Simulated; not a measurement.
SnB31N32: single-point calculation (part 1 of 2)

System: SnB31N32 (defect cell, 64 atoms in the cell).
Method: DFT PBE, scalar-relativistic, plane waves, PAW, spin-polarised.

The structure derives from a Materials Project entry.

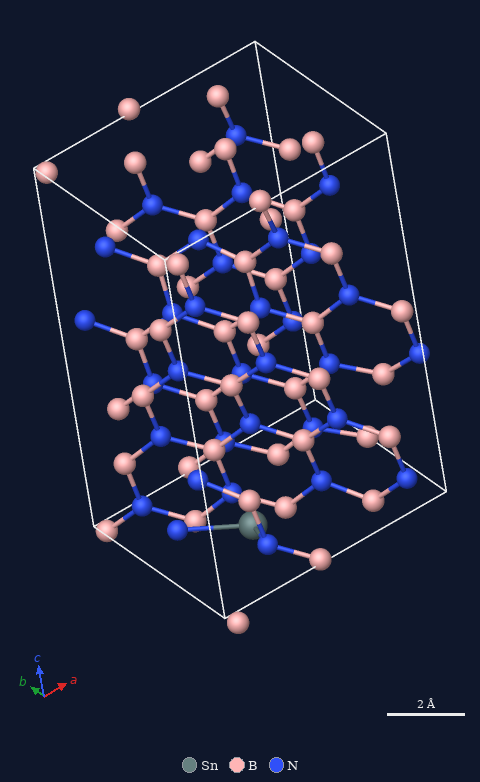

The structure as given in the input (ball-and-stick view of the cell of the calculation, seen slightly off an axis). An atom can appear more than once, as a periodic image. Near neighbours in the periodic cell (some may lie outside the picture): Sn has 3 N at 1.99 to 2.04 Å; B has 3 N at 1.41 to 1.47 Å; N has 3 B at 1.43 to 1.47 Å; N has 2 B at 1.41 to 1.43 Å and 1 Sn at 1.99 to 2.04 Å.

**Input**
```yaml
crystal:
  lattice:
    - [0.0, 6.990632, 4.332182]
    - [5.006528, 6.990631, -4.332182]
    - [-5.006528, 6.990632, -4.332183]
  atoms:
    - { symbol: Sn, position: [0.311227841, 0.2750697541, 1.0798944827], spin: 0.08 }
    - { symbol: B, position: [0.5602206578, 0.4895989749, 0.985866037] }
    - { symbol: B, position: [0.6968399132, 0.7640962079, 1.0147863942] }
    - { symbol: B, position: [0.0415146214, 0.9800353474, 0.9783441758] }
    - { symbol: B, position: [0.459358219, 0.2711140057, 0.7631775868] }
    - { symbol: B, position: [0.7991731626, 0.483696006, 0.7318882971] }
    - { symbol: B, position: [-0.0410530335, 0.7694088402, 0.7719417474] }
    - { symbol: B, position: [0.2906516392, 0.9796517535, 0.7282507562] }
    - { symbol: B, position: [0.6916332466, 0.2616841687, 0.5129908259] }
    - { symbol: B, position: [0.0462764735, 0.4825276485, 0.4812580737] }
    - { symbol: B, position: [0.1940651246, 0.7632325887, 0.5152466736] }
    - { symbol: B, position: [0.5450301002, 0.981770467, 0.4804869956] }
    - { symbol: B, position: [-0.0486412746, 0.2722785081, 0.2750557723] }
    - { symbol: B, position: [0.3051656811, 0.4883863173, 0.2369026328] }
    - { symbol: B, position: [0.4361400651, 0.7590707735, 0.2603431534] }
    - { symbol: B, position: [0.7952896358, 0.9818601777, 0.2300312337] }
    - { symbol: B, position: [0.8045535222, 0.2351119651, 0.9835755114] }
    - { symbol: B, position: [-0.0345544507, 0.5290957194, 1.0299539025] }
    - { symbol: B, position: [0.2945150449, 0.7318748617, 0.9799286943] }
    - { symbol: B, position: [0.4358602884, 1.0038420984, 1.0097496579] }
    - { symbol: B, position: [0.0440899093, 0.2309547713, 0.7299492986] }
    - { symbol: B, position: [0.2211925903, 0.5283306485, 0.7711655951] }
    - { symbol: B, position: [0.5455471436, 0.7321395824, 0.7302647899] }
    - { symbol: B, position: [0.6992472685, 1.0157157672, 0.766974568] }
    - { symbol: B, position: [0.2998057269, 0.2339702941, 0.4842680482] }
    - { symbol: B, position: [0.4429452867, 0.513574961, 0.5127664732] }
    - { symbol: B, position: [0.7923441955, 0.7305728686, 0.478871052] }
    - { symbol: B, position: [-0.0501728067, 1.0158970439, 0.5169436692] }
    - { symbol: B, position: [0.5600498374, 0.237979749, 0.2378122337] }
    - { symbol: B, position: [0.6939885329, 0.514629352, 0.2647177035] }
    - { symbol: B, position: [0.0431385839, 0.7310310439, 0.2293353984] }
    - { symbol: B, position: [0.184532709, 1.0041734768, 0.2617356891] }
    - { symbol: "N", position: [0.5298122546, 0.0982520781, 0.8490290288] }
    - { symbol: "N", position: [0.8821180453, 0.3168979587, 0.8152320819] }
    - { symbol: "N", position: [0.0545528123, 0.6096275312, 0.8611713448] }
    - { symbol: "N", position: [0.3755539255, 0.8133904979, 0.8122076422] }
    - { symbol: "N", position: [0.782330291, 0.0989366042, 0.6000533509] }
    - { symbol: "N", position: [0.1290813837, 0.315524033, 0.5641819652] }
    - { symbol: "N", position: [0.2813895135, 0.6003000987, 0.5977742994] }
    - { symbol: "N", position: [0.6253416875, 0.8137940728, 0.5620600482] }
    - { symbol: "N", position: [0.0318973191, 0.0990026559, 0.3492678152] }
    - { symbol: "N", position: [0.3922430431, 0.3224186678, 0.3220308751] }
    - { symbol: "N", position: [0.5239021053, 0.5958368658, 0.3456115235] }
    - { symbol: "N", position: [0.8741575936, 0.8133179035, 0.311492443] }
    - { symbol: "N", position: [0.2635127138, 0.0758299104, 0.0934952282], spin: 0.07 }
    - { symbol: "N", position: [0.6478139555, 0.3239976069, 0.0716921624] }
    - { symbol: "N", position: [0.7821331543, 0.6017110278, 0.1010658531] }
    - { symbol: "N", position: [0.1240768166, 0.8125497719, 0.0614487647] }
    - { symbol: "N", position: [0.1230284673, 0.0624207573, 0.8108362409] }
    - { symbol: "N", position: [0.3319599302, 0.375605981, 0.8427785229], spin: 0.2 }
    - { symbol: "N", position: [0.6361262746, 0.5691921235, 0.8168747326] }
    - { symbol: "N", position: [0.785943249, 0.8504946958, 0.851518425] }
    - { symbol: "N", position: [0.3773785001, 0.0647094004, 0.5631005816] }
    - { symbol: "N", position: [0.5251784157, 0.3454609101, 0.5920739847] }
    - { symbol: "N", position: [0.877139779, 0.5646414885, 0.5630643179] }
    - { symbol: "N", position: [0.0346660714, 0.8500339526, 0.6017305609] }
    - { symbol: "N", position: [0.6331316537, 0.0675559614, 0.31601292] }
    - { symbol: "N", position: [0.7721717459, 0.346603263, 0.3485498384] }
    - { symbol: "N", position: [0.1318214328, 0.5671511562, 0.3156811618] }
    - { symbol: "N", position: [0.267198793, 0.8389311261, 0.345530416] }
    - { symbol: "N", position: [0.877887961, 0.0651616571, 0.0634015747] }
    - { symbol: "N", position: [0.0452661312, 0.3767350996, 0.1335623326], spin: 0.2 }
    - { symbol: "N", position: [0.3866813338, 0.5686063436, 0.0677515075] }
    - { symbol: "N", position: [0.521013196, 0.8391496351, 0.0926840372] }
magnetization:
  spin_polarized: true
basis:
  ecutwfc: 420
  fft_grid_basis: typed
kpoints:
  mp_grid: { grid: [2, 2, 2] }
hamiltonian:
  xc: pbe
  pseudopotentials: { kind: paw }
scf:
  occupations: { method: gaussian, width: 0.05 }
output:
  forces: true
  stress: false
  eigenvalues: true
  bader: true
  write_density: true
  volumetric_format: npy
  populations: true
```

Machine: 4 threads of Arm Neoverse N1, 98 GiB of memory available, shared host.

Run as:
```bash
dft run input.yaml --threads 4 --pin off --max-ram 10240MiB --backend cpu --events-out ev --progress --plain --runs-dir out
```

**Output**
```
Engine: dft, aarch64-unknown-linux-gnu
Pseudopotentials: kind: paw
Pseudopotential: Sn, paw, valence charge 14, recommended cutoff 420 eV (normal), Sn.paw
Pseudopotential: B, paw, valence charge 3, recommended cutoff 420 eV (normal), B.paw
Pseudopotential: N, paw, valence charge 5, recommended cutoff 420 eV (normal), N.paw
Functional definition: PBE
  parameter kappa = 0.804
  parameter beta = 0.06672455060314922
  exchange = pbe_x(kappa = kappa, mu = beta*pi^2/3)
  correlation = pbe_c(beta = beta)
Crystal: 64 atoms, lattice volume = 606.485 Å³
Basis set: ecut = 420 eV, 11845 PW (Γ), exchange–correlation on 120×144×144 points (8 copies of the dense FFT grid, shifted against one another)
Bands: 198, of which v1, the nominal top of the filled ones, is band 134 counted from 1 (133 counted from 0)
Symmetry: 1 space group operations
Space group: P1 (ITA 1), of the structure as read, at distance tolerance 8.5e-5 Å
Magnetic group: BNS 1.1 (UNI 1), of the structure as read, at distance tolerance 8.5e-5 Å
k-points: 8
Non-local potential: Sn, projectors of the file, l = 0: 2, l = 1: 2, l = 2: 2, l = 3: 2
Non-local potential: B, projectors of the file, l = 0: 2, l = 1: 2, l = 2: 1
Non-local potential: N, projectors of the file, l = 0: 2, l = 1: 2, l = 2: 1
PAW form: soft (Blöchl's): semilocal exchange-correlation on the pseudo side does not see the compensation charge
PAW one-centre angular grid: Sn, 590 points (default); XC on 64 Gauss nodes
PAW one-centre angular grid: B, 110 points (default); XC on 64 Gauss nodes
PAW one-centre angular grid: N, 110 points (default); XC on 64 Gauss nodes
Initial density: superposition of atomic densities (chi_scale 0.1, normalization cell, long waves kept (reshape's long-wave potential 0.28 eV rms))
Starting moments: Σ|m| = 0.55 μB on 4 of 64 sites
Initial wavefunctions: pseudopotential atomic-orbital guess
Functional: x = pbe(κ = 0.804, μ = 0.2195149727645171), c = pbe(β = 0.06672455060314922)
SCF iter   1: F=—  HF=-23261.624410 eV  |F-HF|=—  |Δ(HF+E_count)|=         —  Δρ=7.16e-2 (↑7.07e-2 ↓7.16e-2)  dr2=1.23e2  dr2_m=5.47e-2  M=0.582 μB ∫|m|=0.634 μB  β_m=0.30  ethr=3.10e-3  ⟨swp⟩=5.9  Hψ=14253  notcnv=0  defer=445
preconditioner: auto → Kerker (q_TF=auto, 2.380 Å⁻¹)  [metal: Δε(μ)=0.015 eV  Ē_g=17.176 eV  σ=0.050 eV  W_gap=0.17  n_scr=136 (ndim 8)  ℏωp=24.6 eV  f_vac=0.000  D(μ)=15.02/eV (n_scr^D=92)]
spin=Collinear: Kerker preconditioning applied to the charge; magnetization (m = ρ↑ − ρ↓) channel mixes plain (no charge-response kernel on spin).
SCF iter   2: F=—  HF=-23237.629265 eV  |F-HF|=—  |Δ(HF+E_count)|=    2.40e1  Δρ=4.53e-2 (↑4.50e-2 ↓4.53e-2)  dr2=5.31e1  dr2_m=6.26e-2  M=0.955 μB ∫|m|=0.999 μB  β_m=0.30  ethr=3.10e-3  ⟨swp⟩=2.6  Hψ=5779  notcnv=0  defer=915
preconditioner: auto → Resta (q_TF=auto, 2.380 Å⁻¹)  ε∞=3.2  [insulator: Δε(μ)=0.105 eV  Ē_g=16.745 eV  σ=0.050 eV  W_gap=0.86  n_scr=136 (ndim 8)  ℏωp=24.6 eV  f_vac=0.000  D(μ)=2.82/eV (n_scr^D=10)  ε∞_Penn≈3.2]
spin=Collinear: Resta preconditioning applied to the charge; magnetization (m = ρ↑ − ρ↓) channel mixes plain (no charge-response kernel on spin).
SCF iter   3: F=—  HF=-23220.908590 eV  |F-HF|=—  |Δ(HF+E_count)|=    1.67e1  Δρ=1.94e-2 (↑1.92e-2 ↓1.94e-2)  dr2=8.41e0  dr2_m=3.00e-2  M=0.999 μB ∫|m|=1.039 μB  β_m=0.30  ethr=3.10e-3  ⟨swp⟩=3.9  Hψ=4649  notcnv=0  defer=915
SCF iter   4: F=—  HF=-23218.048508 eV  |F-HF|=—  |Δ(HF+E_count)|=    2.86e0  Δρ=4.95e-3 (↑4.95e-3 ↓4.79e-3)  dr2=4.60e-1  dr2_m=1.78e-2  M=1.000 μB ∫|m|=1.048 μB  β_m=0.30  ethr=3.10e-3  ⟨swp⟩=3.1  Hψ=5848  notcnv=0  defer=916
SCF iter   5: F=—  HF=-23218.126495 eV  |F-HF|=—  |Δ(HF+E_count)|=   7.80e-2  Δρ=3.80e-3 (↑3.80e-3 ↓3.64e-3)  dr2=2.38e-1  dr2_m=1.00e-2  M=1.000 μB ∫|m|=1.054 μB  β_m=0.30  ethr=1.72e-4  ⟨swp⟩=2.2  Hψ=2371  notcnv=0  defer=916
SCF iter   6: F=—  HF=-23218.268337 eV  |F-HF|=—  |Δ(HF+E_count)|=   1.42e-1  Δρ=1.33e-3 (↑1.31e-3 ↓1.33e-3)  dr2=1.34e-2  dr2_m=5.69e-3  M=1.000 μB ∫|m|=1.059 μB  β_m=0.30  ethr=8.90e-5  ⟨swp⟩=3.1  Hψ=4543  notcnv=0  defer=916
SCF iter   7: F=—  HF=-23218.279606 eV  |F-HF|=—  |Δ(HF+E_count)|=   1.13e-2  Δρ=9.29e-4 (↑9.09e-4 ↓9.29e-4)  dr2=3.88e-3  dr2_m=3.26e-3  M=1.000 μB ∫|m|=1.063 μB  β_m=0.30  ethr=5.03e-6  ⟨swp⟩=2.0  Hψ=4388  notcnv=0  defer=916
Mixer restart at iter 7: flushing history
spin-set hold released at iteration 7 (site moments contracting): the magnetisation degrees of freedom join the quasi-Newton model from the next iteration; the mixer history was flushed
SCF iter   8: F=—  HF=-23218.284337 eV  |F-HF|=—  |Δ(HF+E_count)|=   4.73e-3  Δρ=6.84e-4 (↑6.64e-4 ↓6.84e-4)  dr2=2.03e-3  dr2_m=1.84e-3  M=1.000 μB ∫|m|=1.067 μB  β_m=0.65  ethr=1.45e-6  ⟨swp⟩=2.0  Hψ=4310  notcnv=0  defer=916
SCF iter   9: F=—  HF=-23218.291686 eV  |F-HF|=—  |Δ(HF+E_count)|=   7.35e-3  Δρ=1.16e-4 (↑9.39e-5 ↓1.16e-4)  dr2=1.62e-4  dr2_m=3.13e-5  M=1.000 μB ∫|m|=1.076 μB  β_m=0.69  ethr=7.59e-7  ⟨swp⟩=2.5  Hψ=4413  notcnv=0  defer=916
SCF iter  10: F=—  HF=-23218.291969 eV  |F-HF|=—  |Δ(HF+E_count)|=   2.84e-4  Δρ=3.70e-5 (↑3.70e-5 ↓2.92e-5)  dr2=2.40e-5  dr2_m=1.38e-6  M=1.000 μB ∫|m|=1.077 μB  β_m=0.81  ethr=6.08e-8  ⟨swp⟩=2.5  Hψ=4396  notcnv=0  defer=916
SCF iter  11: F=—  HF=-23218.291403 eV  |F-HF|=—  |Δ(HF+E_count)|=   5.67e-4  Δρ=1.31e-5 (↑1.01e-5 ↓1.31e-5)  dr2=4.20e-6  dr2_m=1.19e-7  M=1.000 μB ∫|m|=1.077 μB  β_m=0.81  ethr=9.00e-9  ⟨swp⟩=2.0  Hψ=5304  notcnv=0  defer=916
SCF iter  12: F=—  HF=-23218.291405 eV  |F-HF|=—  |Δ(HF+E_count)|=   1.83e-6  Δρ=5.28e-6 (↑4.51e-6 ↓5.28e-6)  dr2=5.65e-7  dr2_m=2.64e-8  M=1.000 μB ∫|m|=1.077 μB  β_m=0.79  ethr=1.57e-9  ⟨swp⟩=2.0  Hψ=4388  notcnv=0  defer=916
SCF iter  13: F=—  HF=-23218.291405 eV  |F-HF|=—  |Δ(HF+E_count)|=   5.78e-8  Δρ=1.96e-6 (↑1.96e-6 ↓1.67e-6)  dr2=7.28e-8  dr2_m=3.71e-9  M=1.000 μB ∫|m|=1.077 μB  β_m=0.77  ethr=3.75e-11  ⟨swp⟩=18.3  Hψ=24989  notcnv=0
SCF iter  14: F=-23218.291405 eV  HF=-23218.291405 eV  |F-HF|=1.30e-9  |Δ(HF+E_count)|=   5.00e-9  Δρ=3.81e-7 (↑3.32e-7 ↓3.81e-7)  dr2=2.38e-9  dr2_m=2.86e-10  M=1.000 μB ∫|m|=1.077 μB  ethr=2.73e-11  ⟨swp⟩=4.5  Hψ=8609  notcnv=0
SCF 1 converged in 14 iterations: F = -23218.291405 eV  dr2 = 2.38e-9
  greatest PAW one-centre occupation: 0.993 electrons in one spin orbital (limit 2), on the Sn atom at site 0 (counted from 0), in its partial waves of l = 2
```

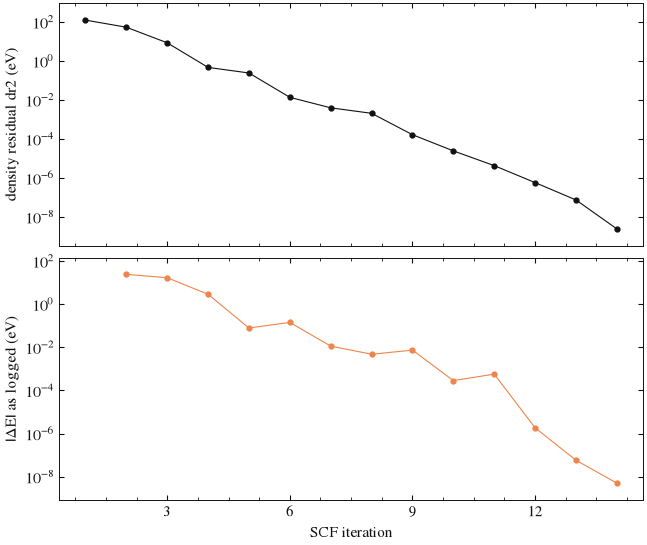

Convergence of the self-consistent field: density residual dr2 and size of the energy change against the SCF iteration. The residual falls at every step.

```
SCF converged after 14 iterations
Magnetization: 1.0000 μB (134.0000 up, 133.0000 down)
Absolute magnetization: 1.0734 μB (∫|ρ↑−ρ↓|, with the PAW one-centre terms)
Spin contamination: 0.0016 ħ² per cell (⟨S²⟩ above its minimum at these occupations)
Per-site moments (μB) at R_I (Å): [(0.0829170668447105, 0.8227254286585011), (0.00032936290129452397, 0.5935738240769581), (0.00030674803775988726, 0.5895880351055159), (-3.4347223877381594e-5, 0.5959192084115082), (0.0006638552348162582, 0.5824270975837782), (0.00021937248716874188, 0.5955872965137397), (-2.3298126242868652e-6, 0.5973391712959192), (-1.1465163860064482e-5, 0.5950755453406869), (0.0003887022498444062, 0.5886648230034123), (0.0002577151633692671, 0.5953712565568313), (0.00032098695788150403, 0.5892456215225231), (-0.00023082611738961452, 0.5954752951304054), (0.0005980886475182138, 0.5827928726964787), (0.0004500396893199467, 0.5930574100365218), (0.00021254081989643142, 0.593201367730898), (-0.0002406802416552142, 0.5952667596141474), (0.0008664217594708958, 0.5945851341580985), (0.0015402718409086812, 0.5833199207155192), (0.00024195176756677974, 0.5949015725164662), (0.0010284185960801615, 0.5887441124310344), (2.41168160987509e-5, 0.5954678705517639), (0.0016589635265325815, 0.5826968662652676), (9.101604752376335e-5, 0.5957379940549555), (-0.00010621222394292145, 0.5964072021964177), (0.0009338742948649754, 0.5942449390202837), (0.00019502288031590328, 0.5943823980752646), (8.370569352652082e-5, 0.5958193564754438), (-0.00011179251431117954, 0.5962467426978407), (-0.0014170194672738223, 0.5949359171925476), (0.0003000134812258467, 0.594074656470558), (0.0001283575169830527, 0.5957614084674695), (0.001016746106599485, 0.5886104762836539), (-0.00014430642594574354, 0.5970767486807376), (0.0005992687841911247, 0.5945851341580985), (0.0031773662983074543, 0.5982010021996619), (7.57754336526288e-5, 0.5953853199332125), (0.00041179923029153467, 0.5962467426978407), (0.000651728827008801, 0.5942449390202837), (0.0019825875593066982, 0.5892456215225231), (0.0001541144063698301, 0.5955426175518586), (7.197222970689032e-5, 0.5974647514799697), (0.038852594109517434, 0.5992983047536702), (0.000845342194953653, 0.593201367730898), (0.00016084350315885405, 0.5958834252614262), (0.0702572562905858, 0.5886104762836539), (0.03640017822800954, 0.5992626075697998), (0.002139680463840495, 0.5895880351055159), (0.0010356123019252754, 0.5949015725164662), (0.0013133675850084796, 0.5950755453406869), (0.04277514172886797, 0.5824270975837782), (0.00024011833211561351, 0.5935738240769581), (0.0008128729813119011, 0.5958755937950571), (0.001146982315858833, 0.5949967745962684), (0.0018521031271246833, 0.5886648230034123), (0.0003248339472821373, 0.5953712565568313), (0.0008093593373310632, 0.5958625731495574), (0.005627958408869612, 0.5949359171925476), (0.0024250925200633338, 0.5890872988444), (0.0003805619501293314, 0.5930574100365218), (0.0007245016215580236, 0.5913764871990324), (0.0018852776218734593, 0.5947742435879636), (0.040108584384333436, 0.5827928726964787), (0.0019411694072012822, 0.5987139979844085), (0.0005627009958227041, 0.5912548580198557)]
Free energy (F): -23218.291405 eV
Harris-Foulkes:  -23218.291405 eV  (|F-HF|=1.30e-9)
Internal energy: -23218.291405 eV  (E = F + TS)
E sigma→0 (E₀):  -23218.291405 eV
Fermi energy:    6.142154 eV
--- Per-component energies (eV) ---
  E_band       = -749.883793
  E_kinetic    = 6019.423685
  E_local      = -12994.937597  (includes V_loc(G=0)·N_el)
  E_nonlocal   = 1810.222839
  E_hartree    = 4614.139490
  E_xc         = -3303.958335
  E_vxc        = -3722.875995  (∫ρ·V_xc dr)
  E_paw        = -10680.205437  (= ΣΔE_a)
  E_vpaw       = -1089.997861  (= ΣTr[D̂ρ^β])
  E_aug_tail   = 0.003197  (compensation charges beyond the density's cutoff)
  E_ewald      = -8682.979245
  E_smearing   = -0.000000  (= −TS)
  E_closure    = 0.000000  (closes the sum)
  Σ components = -23218.291405   (vs F -23218.291405, Δ=0.00e0)
--- Forces (eV/Å), atoms counted from 1 ---
  atom   1  Sn     0.00359657     0.01605895    -0.00897036
  atom   2  B      0.00110570     0.00163359    -0.00092512
  atom   3  B      0.00305691    -0.00160207     0.00064814
  atom   4  B     -0.00120451     0.00144959     0.00092400
  atom   5  B     -0.00056156    -0.00340533     0.01115146
  atom   6  B      0.00184341     0.00114559    -0.00215473
  atom   7  B      0.00260656    -0.00418504    -0.00072777
  atom   8  B      0.00039695     0.00172659     0.00584066
  atom   9  B     -0.00520959    -0.00318369     0.00351101
  atom  10  B      0.00207511     0.00294872     0.00300232
  atom  11  B     -0.00018867     0.00285013    -0.00129269
  atom  12  B     -0.00233874    -0.00215472    -0.00357562
  atom  13  B     -0.01181972    -0.00478736    -0.00731568
  atom  14  B      0.00000099    -0.00305709    -0.00054033
  atom  15  B      0.00261621     0.00167188    -0.00048061
  atom  16  B     -0.00116316     0.00168670    -0.00042512
  atom  17  B     -0.00136696     0.00358452    -0.00208375
  atom  18  B      0.01016669    -0.00101114     0.00358454
  atom  19  B     -0.00239734    -0.00122655     0.00310995
  atom  20  B      0.00248345    -0.00266986    -0.00875609
  atom  21  B      0.00176239     0.00269622     0.00146785
  atom  22  B     -0.00026724    -0.00072043    -0.00479170
  atom  23  B      0.00086710    -0.00558183     0.00076580
  atom  24  B      0.00064095     0.00253782    -0.00198485
  atom  25  B      0.00239242    -0.00200111     0.00617369
  atom  26  B      0.00179044    -0.00275847    -0.00096216
  atom  27  B      0.00009142    -0.00193236    -0.00274175
  atom  28  B     -0.00213013     0.00356560    -0.00285909
  atom  29  B     -0.00446764     0.00192831    -0.00146358
  atom  30  B      0.00056797    -0.00026595    -0.00371416
  atom  31  B     -0.00447638     0.00282784     0.00309191
  atom  32  B      0.00726174    -0.00178106     0.00562015
  atom  33  N     -0.00223745    -0.00590522     0.00356590
  atom  34  N     -0.00079587    -0.00089409     0.00053893
  atom  35  N      0.00705311    -0.00410461    -0.00268644
  atom  36  N      0.00023560     0.00252975    -0.00216099
  atom  37  N      0.00206328     0.00217390     0.00075012
  atom  38  N     -0.00206794    -0.00143065    -0.00488910
  atom  39  N      0.00289322     0.00176315    -0.00057582
  atom  40  N     -0.00051283     0.00065840     0.00182886
  atom  41  N      0.00036046    -0.00547928     0.00467338
  atom  42  N     -0.00088455    -0.00060647     0.00502901
  atom  43  N     -0.00108112     0.00149871     0.00175175
  atom  44  N      0.00074172    -0.00050887    -0.00073839
  atom  45  N     -0.01764648    -0.00680386     0.00872679
  atom  46  N     -0.00262579    -0.00362124     0.00068546
  atom  47  N      0.00110198    -0.00055587    -0.00310587
  atom  48  N      0.00189788     0.00101591    -0.00296822
  atom  49  N     -0.00006723    -0.00115719    -0.00234618
  atom  50  N     -0.00856047     0.00405454     0.00042919
  atom  51  N      0.00089141     0.00017893     0.00228290
  atom  52  N     -0.00070504     0.00039491    -0.00053636
  atom  53  N     -0.00176802     0.00021351    -0.00154070
  atom  54  N     -0.00393098     0.00414834    -0.00559929
  atom  55  N     -0.00099848    -0.00025429    -0.00139636
```

Timing: the run behind this (64 atoms in its input) needed 7.9 min of wall time on 4 threads of Arm Neoverse N1. The machine was shared, and the program was a development build.
